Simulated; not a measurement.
# Cd: Eliashberg function

Cadmium (Cd) in the hexagonal space group P6₃/mmc; a = 2.998 Å and c = 5.934 Å. Computed with PBE: phonons by linear response on 7 × 7 × 3 wavevectors and couplings interpolated to a 42 × 42 × 16 mesh, at the computed lattice constants.

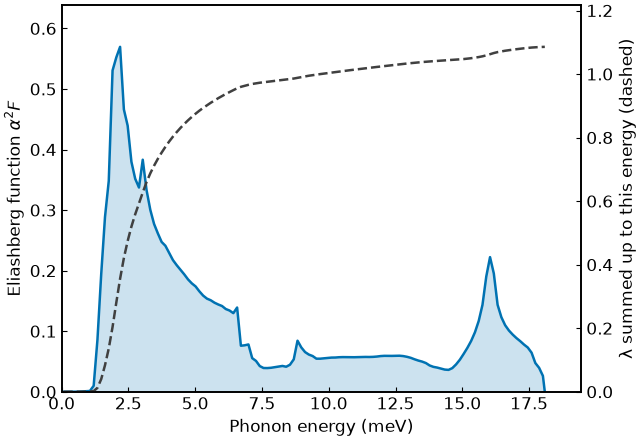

α²F counts the phonons at each energy, weighted by how strongly they scatter electrons at the Fermi level; λ is twice the integral of α²F(ω)/ω. The dashed line ends at λ = 1.08. Phonons under 2.7 meV supply half of it. The logarithmic mean of the phonon energies, weighted by the coupling, is 3.1 meV. With μ* = 0.1 for the Coulomb repulsion the Allen–Dynes formula turns these numbers into a superconducting transition near 3.0 K, an estimate that depends strongly on λ and μ*. The measured transition lies at 0.52 K. Halving the mesh of the coupling within this run changes λ by 2 %, so it is settled no better than that.

Cost of the run (DFPT phonons and electron-phonon coupling, PBE, Cd, 2 atoms, k-mesh 21×21×9, cutoff 420 eV, q-mesh 7×7×3, dense mesh 42×42×16): 4.1 min of wall time on 1 × NVIDIA GB200 (shared by up to 2 runs) with 16 threads of Arm Neoverse V2, shared host.
